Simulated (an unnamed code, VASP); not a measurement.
## BN: VASP beside the unnamed code

One calculation is typed for both programs; each brings its own data sets and cutoff. How far apart do they land?

Main program and level: unnamed code; plane waves, with VASP 6.6.1 beside it; single point at PBEsol.

### Step 1. The structure

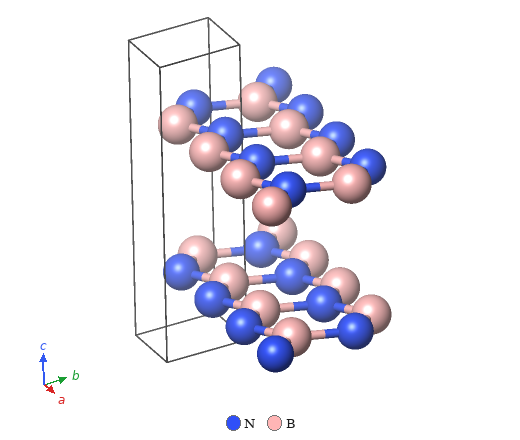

The cell as given, slightly off an axis (nitrogen blue, boron pink). 4×2×1 cells are drawn.

Coordinates:

```cif
data_structure
_symmetry_space_group_name_H-M 'P 1'
_symmetry_Int_Tables_number 1
_cell_length_a 2.5040
_cell_length_b 2.5040
_cell_length_c 6.6612
_cell_angle_alpha 90.000
_cell_angle_beta 90.000
_cell_angle_gamma 120.000
_cell_volume 36.17
loop_
_atom_site_label
_atom_site_type_symbol
_atom_site_fract_x
_atom_site_fract_y
_atom_site_fract_z
_atom_site_occupancy
N1 N 0.66667 0.33333 0.25000 1
N2 N 0.33333 0.66667 0.75000 1
B3 B 0.66667 0.33333 0.75000 1
B4 B 0.33333 0.66667 0.25000 1
```

### Step 2. VASP: single point, PBEsol

A single point gives forces, pressure and levels at one fixed geometry, so differences don't come from the geometry; what else differs is listed under the comparison.

Lines of VASP's logs that name or quote its potential files are left out.

INCAR reads:

```
SYSTEM = BN
PREC = Accurate
ENCUT = 520
EDIFF = 1E-05
NELM = 100
ISMEAR = 0
SIGMA = 0.05
LREAL = .FALSE.
ALGO = Normal
GGA = PS
NBANDS = 14
LORBIT = 11
LWAVE = .FALSE.
LCHARG = .FALSE.
KPAR = 8
```

POSCAR reads:

```
BN
1.0
    2.5039900000      0.0000000000      0.0000000000
   -1.2519950000      2.1685189508      0.0000000000
    0.0000000000      0.0000000000      6.6612000000
N B
2 2
Direct
    0.6666666667      0.3333333333      0.2500000000
    0.3333333333      0.6666666667      0.7500000000
    0.6666666667      0.3333333333      0.7500000000
    0.3333333333      0.6666666667      0.2500000000
```

KPOINTS reads:

```
Automatic mesh
0
Gamma
14 14 6
0 0 0
```

PAW data sets: N and B (PBE family, release 64).

Run with:

```sh
$ mpirun -np 8 vasp_std
```

Numbers of over 12 decimals in the logs are rounded to 6 here.

What it wrote:

```text
[banner, memory and clock lines left out]
running    8 mpi-ranks, on    1 nodes
 distrk:  each k-point on    1 cores,    8 groups
 distr:  one band on    1 cores,    1 groups

 POSCAR found type information on POSCAR N B
 POSCAR found :  2 types and       4 ions
|                                                                             |
|           W    W    AA    RRRRR   N    N  II  N    N   GGGG   !!!           |
|           W    W   A  A   R    R  NN   N  II  NN   N  G    G  !!!           |
|           W    W  A    A  R    R  N N  N  II  N N  N  G       !!!           |
|           W WW W  AAAAAA  RRRRR   N  N N  II  N  N N  G  GGG   !            |
|           WW  WW  A    A  R   R   N   NN  II  N   NN  G    G                |
|           W    W  A    A  R    R  N    N  II  N    N   GGGG   !!!           |
|                                                                             |
|     For optimal performance we recommend to set                             |
|       NCORE = 2 up to number-of-cores-per-socket                            |
|     NCORE specifies how many cores store one orbital (NPAR=cpu/NCORE).      |
|     This setting can greatly improve the performance of VASP for DFT.       |
|     The default, NCORE=1 might be grossly inefficient on modern             |
|     multi-core architectures or massively parallel machines. Do your        |
|     Unfortunately you need to use the default for GW and RPA                |
|     calculations (for HF NCORE is supported but not extensively tested      |
|     yet).                                                                   |
|                                                                             |

|                                                                             |
|               ----> ADVICE to this user running VASP <----                  |
|                                                                             |
|     You enforced a specific xc type in the INCAR file but a different       |
|     [... a line on the potential file left out ...]
|     I HOPE YOU KNOW WHAT YOU ARE DOING!                                     |
|                                                                             |

 LDA part: xc-table for (Slater+PW92), standard interpolation
 POSCAR, INCAR and KPOINTS ok, starting setup
 FFT: planning ... GRIDC
 FFT: planning ... GRID_SOFT
 FFT: planning ... GRID
 WAVECAR not read
 entering main loop
       N       E                     dE             d eps       ncg     rms          rms(c)
DAV:   1     0.504985106699E+02    0.50499E+02   -0.81487E+03  2688   0.106E+03
DAV:   2    -0.364305635115E+02   -0.86929E+02   -0.78264E+02  3792   0.236E+02
DAV:   3    -0.399723543786E+02   -0.35418E+01   -0.35231E+01  3528   0.485E+01
DAV:   6    -0.369393139505E+02    0.30615E+01   -0.59075E+00  3330   0.191E+01    0.505E+00
DAV:   7    -0.366441316929E+02    0.29518E+00   -0.49505E-01  3396   0.566E+00    0.308E+00
DAV:   8    -0.365596099651E+02    0.84522E-01   -0.24194E-01  3168   0.346E+00    0.429E-01
DAV:   9    -0.365558414026E+02    0.37686E-02   -0.13841E-02  3102   0.967E-01    0.175E-01
DAV:  10    -0.365564361826E+02   -0.59478E-03   -0.92749E-04  3000   0.250E-01    0.292E-02
DAV:  11    -0.365565162901E+02   -0.80108E-04   -0.72030E-05  3318   0.719E-02    0.201E-02
DAV:  12    -0.365565209119E+02   -0.46218E-05   -0.18804E-05  2890   0.328E-02
   1 F= -.36556521E+02 E0= -.36556521E+02  d E =-.299781E-18
```

From OUTCAR (step 2):

```text
ion  position               nearest neighbor table
   1  0.667  0.333  0.250-   4 1.45   4 1.45   4 1.45
   2  0.333  0.667  0.750-   3 1.45   3 1.45   3 1.45
   3  0.667  0.333  0.750-   2 1.45   2 1.45   2 1.45
   4  0.333  0.667  0.250-   1 1.45   1 1.45   1 1.45

  LATTYP: Found a hexagonal cell.
 ALAT       =     2.5039900000
 C/A-ratio  =     2.6602342661

 Subroutine GETGRP returns: Found 24 space group operations
 (whereof 12 operations were pure point group operations)

The static configuration has the point symmetry D_3d.
 The point group associated with its full space group is D_6h.

 Found     96 irreducible k-points:

   k-points           NKPTS =     96   k-points in BZ     NKDIM =     96   number of bands    NBANDS=     14

   dimension x,y,z NGX =    20 NGY =   20 NGZ =   50
   dimension x,y,z NGXF=    40 NGYF=   40 NGZF=  100

   ENCUT  =  520.0 eV  38.22 Ry    6.18 a.u.   4.66  4.66 12.39*2*pi/ulx,y,z

   NELECT =      16.0000    total number of electrons

 k-points in reciprocal lattice and weights: Automatic mesh
   0.00000000  0.00000000  0.00000000       0.001
   0.07142857  0.00000000  0.00000000       0.005
   0.14285714  0.00000000  0.00000000       0.005
   0.21428571 -0.00000000  0.00000000       0.005
   0.28571429  0.00000000  0.00000000       0.005
   0.35714286  0.00000000  0.00000000       0.005
   0.42857143 -0.00000000  0.00000000       0.005
   0.50000000  0.00000000  0.00000000       0.003
   0.07142857  0.07142857  0.00000000       0.005
[...]
0.28571429  0.28571429  0.50000000       0.005
   0.35714286  0.28571429  0.50000000       0.005

 average (electrostatic) potential at core
       1 -64.9483       2 -64.9483       3 -29.0663       4 -29.0663

 E-fermi :   2.4809

 k-point     1 :       0.0000    0.0000    0.0000
  band No.  band energies     occupation
    ...
      4      -1.9756      2.00000
      5       0.8635      2.00000
      6       0.8635      2.00000
      7       0.9001      2.00000
      8       0.9001      2.00000
      9       7.1997      0.00000
     10      12.3021      0.00000
     11      13.6817      0.00000
     12      13.6817      0.00000
     13      13.8055      0.00000
    ...

 k-point     2 :       0.0714    0.0000    0.0000
  band No.  band energies     occupation
    ...
      4      -1.8516      2.00000
      5       0.4470      2.00000
      6       0.4793      2.00000
      7       0.6673      2.00000
      8       0.7072      2.00000
      9       7.3838      0.00000
     10      12.2440      0.00000
     11      13.5587      0.00000
     12      13.7241      0.00000
     13      14.1231      0.00000
    ...

 k-point     3 :       0.1429    0.0000    0.0000
  band No.  band energies     occupation
    ...
      4      -1.4851      2.00000
      5      -0.6520      2.00000
      6      -0.6175      2.00000
      7       0.1664      2.00000
      8       0.2130      2.00000
      9       7.8790      0.00000
     10      12.0029      0.00000
     11      13.2249      0.00000
     12      13.6383      0.00000
     13      13.7222      0.00000
    ...

  Total        0.2000223      0.2000223      0.1575107      0.0000000      0.0000000      0.0000000
  in kB        8.8601415      8.8601415      6.9770599      0.0000000      0.0000000      0.0000000
  external PRESSURE =       8.2324477 kB  Pullay stress =       0.0000000 kB

  energy-cutoff  :      520.00
  volume of cell :       36.17
      direct lattice vectors                 reciprocal lattice vectors
     2.503990000  0.000000000  0.000000000     0.399362617  0.230572115  0.000000000
    -1.251995000  2.168518951  0.000000000     0.000000000  0.461144229  0.000000000
     0.000000000  0.000000000  6.661200000     0.000000000  0.000000000  0.150123101

 POSITION                                       TOTAL-FORCE (eV/Angst)
 -----------------------------------------------------------------------------------
      1.25200      0.72284      1.66530        -0.000000     -0.000000      0.000000
     -0.00000      1.44568      4.99590         0.000000     -0.000000      0.000000
      1.25200      0.72284      4.99590         0.000000      0.000000      0.000000
     -0.00000      1.44568      1.66530        -0.000000      0.000000      0.000000
 -----------------------------------------------------------------------------------
    total drift:                               -0.000000      0.000000      0.000000

  FREE ENERGIE OF THE ION-ELECTRON SYSTEM (eV)
  ---------------------------------------------------
  free  energy   TOTEN  =       -36.5565209119 eV

  energy  without entropy=      -36.5565209119  energy(sigma->0) =      -36.55652091

 total charge
# of ion       s       p       d       tot
------------------------------------------
    1        1.221   2.788   0.000   4.008
    2        1.221   2.788   0.000   4.008
    3        0.742   1.426   0.000   2.168
    4        0.742   1.426   0.000   2.168
--------------------------------------------------
tot          3.926   8.427   0.000  12.353

[... 3 further parts left out ...]
```

The run ends at a pressure of 0.82 GPa.

### Step 3. The unnamed code: single point, PBEsol

The unnamed code runs on its default PAW (the set named soft_2) files.

The same cell, functional, mesh and smearing now go to the unnamed code, which takes its cutoff from its data sets.

input.yaml reads:

```yaml
crystal:
  lattice:
    - [2.50399, 0.0, 0.0]
    - [-1.251995, 2.1685189508, 0.0]
    - [0.0, 0.0, 6.6612]
  atoms:
    - { symbol: "N", position: [0.6666666667, 0.3333333333, 0.25] }
    - { symbol: "N", position: [0.3333333333, 0.6666666667, 0.75] }
    - { symbol: B, position: [0.6666666667, 0.3333333333, 0.75] }
    - { symbol: B, position: [0.3333333333, 0.6666666667, 0.25] }
hamiltonian:
  xc: pbesol
  pseudopotentials: { kind: paw }
kpoints:
  mp_grid: { grid: [14, 14, 6] }
scf:
  occupations: { method: gaussian, width: 0.05 }
  n_extra_bands: 5
output:
  forces: true
  stress: true
  eigenvalues: true
```

Run with:

```sh
$ dft run input.yaml --threads 2 --pin off --max-ram 4608MiB --backend cpu --events-out ev --progress --plain --runs-dir out
```

What it wrote:

```text
scf.n_extra_bands = 5 over 8 filled bands (N_el = 16.0): the run solves 13 bands
Engine: dft, aarch64-unknown-linux-gnu
Pseudopotentials: kind: paw
Pseudopotential: N, paw, valence charge 5, recommended cutoff 420 eV (normal), N.paw
Pseudopotential: B, paw, valence charge 3, recommended cutoff 420 eV (normal), B.paw
Functional definition: PBEsol
  exchange = pbesol_x
  correlation = pbesol_c
Crystal: 4 atoms, lattice volume = 36.170 Å³
Basis set: ecut = 420 eV, 713 PW (Γ), exchange–correlation on 36×36×90 points (8 copies of the dense FFT grid, shifted against one another)
Bands: 13, of which v1, the nominal top of the filled ones, is band 8 counted from 1 (7 counted from 0)
Symmetry: 24 space group operations
Space group: P63/mmc (ITA 194), of the structure as read, at distance tolerance 3.3e-5 Å
k-points: 96 of 1176
Non-local potential: N, projectors of the file, l = 0: 2, l = 1: 2, l = 2: 1
Non-local potential: B, projectors of the file, l = 0: 2, l = 1: 2, l = 2: 1
PAW form: soft (Blöchl's): semilocal exchange-correlation on the pseudo side does not see the compensation charge
PAW frozen core: N, regenerated for the run's functional, and the local potential with it (the file was generated under x = pbe(κ = 0.804, μ = 0.219515), c = pbe(β = 0.066725))
PAW frozen core: B, regenerated for the run's functional, and the local potential with it (the file was generated under x = pbe(κ = 0.804, μ = 0.219515), c = pbe(β = 0.066725))
PAW one-centre angular grid: N, 110 points (default); XC on 64 Gauss nodes
PAW one-centre angular grid: B, 110 points (default); XC on 64 Gauss nodes
Initial density: superposition of atomic densities (neutral atoms: chi_scale 0, normalization atom), corrected by the library's trained network
Initial wavefunctions: pseudopotential atomic-orbital guess
Functional: x = pbesol(κ = 0.804, μ = 0.123457), c = pbesol(β = 0.046)
SCF iter   1: F=—  HF=-1067.560518 eV  |F-HF|=—  |Δ(HF+E_count)|=         —  Δρ=8.61e-3  dr2=2.42e-2  ethr=1.77e-3  ⟨swp⟩=6.6  Hψ=7331  notcnv=0
preconditioner: auto → none  [insulator: Δε(μ)=4.057 eV  Ē_g=16.415 eV  σ=0.050 eV  W_gap=1.00  n_scr=4 (ndim 8)  ℏωp=24.7 eV  f_vac=0.023  D(μ)=0.00/eV (n_scr^D=0)  ε∞_Penn≈3.3]
SCF iter   2: F=—  HF=-1067.554675 eV  |F-HF|=—  |Δ(HF+E_count)|=   5.84e-3  Δρ=3.04e-3  dr2=2.33e-3  ethr=1.51e-4  ⟨swp⟩=2.7  Hψ=3069  notcnv=0  defer=96
SCF iter   3: F=—  HF=-1067.554128 eV  |F-HF|=—  |Δ(HF+E_count)|=   5.47e-4  Δρ=8.40e-4  dr2=1.62e-4  ethr=1.46e-5  ⟨swp⟩=2.3  Hψ=1887  notcnv=0  defer=96
SCF iter   4: F=—  HF=-1067.554211 eV  |F-HF|=—  |Δ(HF+E_count)|=   8.32e-5  Δρ=1.34e-4  dr2=2.81e-6  ethr=1.01e-6  ⟨swp⟩=2.7  Hψ=1941  notcnv=0  defer=96
SCF iter   5: F=—  HF=-1067.554213 eV  |F-HF|=—  |Δ(HF+E_count)|=   2.03e-6  Δρ=1.39e-5  dr2=3.23e-8  ethr=1.75e-8  ⟨swp⟩=2.3  Hψ=1793  notcnv=0  defer=96
SCF iter   6: F=-1067.554213 eV  HF=-1067.554213 eV  |F-HF|=6.31e-10  |Δ(HF+E_count)|=   5.96e-8  Δρ=9.61e-7  dr2=2.01e-10  ethr=2.02e-10  ⟨swp⟩=6.4  Hψ=5813  notcnv=0
SCF 1 converged in 6 iterations: F = -1067.554213 eV  dr2 = 2.01e-10
  greatest PAW one-centre occupation: 0.795 electrons in one spin orbital (limit 2), on the N atom at site 1 (counted from 0), in its partial waves of l = 0
SCF converged after 6 iterations
Free energy (F): -1067.554213 eV
Harris-Foulkes:  -1067.554213 eV  (|F-HF|=6.31e-10)
Internal energy: -1067.554213 eV  (E = F + TS)
E sigma→0 (E₀):  -1067.554213 eV
Fermi energy:    6.730676 eV
--- Per-component energies (eV) ---
  E_band       = -39.721397
  E_kinetic    = 365.570919
  E_local      = -694.071841  (includes V_loc(G=0)·N_el)
  E_nonlocal   = 116.002754
  E_hartree    = 223.046369
  E_xc         = -182.453050
  E_vxc        = -227.364483  (∫ρ·V_xc dr)
  E_paw        = -397.859958  (= ΣΔE_a)
  E_vpaw       = -45.951907  (= ΣTr[D̂ρ^β])
  E_aug_tail   = 0.000197  (compensation charges beyond the density's cutoff)
  E_ewald      = -497.875223
  E_core_change = 0.085620  (= ΣΔE_core)
  E_smearing   = -0.000000  (= −TS)
  E_closure    = 0.000000  (closes the sum)
  Σ components = -1067.554213   (vs F -1067.554213, Δ=0.00e0)
--- Forces (eV/Å), atoms counted from 1 ---
  atom   1  N     -0.00000000     0.00000000    -0.00000000
  atom   2  N     -0.00000000    -0.00000000     0.00000000
  atom   3  B     -0.00000000     0.00000000     0.00000000
  atom   4  B     -0.00000000    -0.00000000    -0.00000000
  max |Σ_I F_I| component: 3.15e-16 eV/Å
--- Stress (GPa, compression-positive) ---
        0.233083      -0.000000       0.000000
       -0.000000       0.233083       0.000000
        0.000000       0.000000       0.833519
  P = ⅓ Tr σ = 0.4332 GPa (4.332 kbar)
--- Band table (eV; the first three rows and the last of 96) ---
  k-point 0: bands = [... 4 lower, 3.3195, 3.3195, 3.3548, 3.3548, 9.6641, 14.7652, 16.1522, 16.1522, ... 1 higher]
  k-point 1: bands = [... 4 lower, 3.3220, 3.3220, 3.3531, 3.3531, 9.9895, 14.3288, 16.1603, 16.1603, ... 1 higher]
  k-point 2: bands = [... 4 lower, 3.3289, 3.3289, 3.3466, 3.3466, 10.8603, 13.2985, 16.1827, 16.1827, ... 1 higher]
  k-point 95: bands = [... 4 lower, -2.2796, -2.2796, 4.5493, 4.5493, 9.2524, 9.2524, 16.4770, 16.4770, ... 1 higher]
```

It took 2.3 s on 2 threads of Arm Neoverse N1, shared host; peak memory 0.3 GiB; 4.2 s of CPU time.

The run ends at a pressure of 0.43 GPa.

### Step 4. Side by side

Known differences besides the PAW data sets themselves: the cutoff is 420 eV in the unnamed code and 520 eV in VASP; the unnamed code makes its cores anew for this functional, VASP keeps those of its PBE data sets; VASP leaves aspherical gradient terms in its spheres out (LASPH is not set), the unnamed code keeps them. Total energies have different zeros and are not compared.

The two programs side by side:

| quantity | unnamed code | VASP | difference |
| --- | --- | --- | --- |
| pressure (GPa) | 0.43 | 0.82 | -0.39 |
| gap on the k mesh (eV) | 4.158 | 4.134 | +0.024 |

The unnamed code's pressure holds a Pulay correction of 0.60 GPa; VASP's holds none.

### Step 5. Summary of results

- difference in gap on the k mesh (single point, PBEsol): 0.024 eV

What this shows: The difference in gap on the k mesh is 0.024 eV (single point, PBEsol), within the 0.08 eV picked in this series as the mark of a large difference. Differences of this kind measure data sets and numerical settings, not the functional's error against experiment.

[Lines on the potential files, build, host, timing and source positions are cut from VASP's logs without a mark.]

[Logs are printed without paths, hosts, clocks, repeated set-up lines and the standing remarks that a program may print on its own settings, such as how far it seeks lower states.]

[Hosts, paths, dates, database ids (printed as entryN), source tags and the programs' standing remarks are cut or masked in the printed files.]
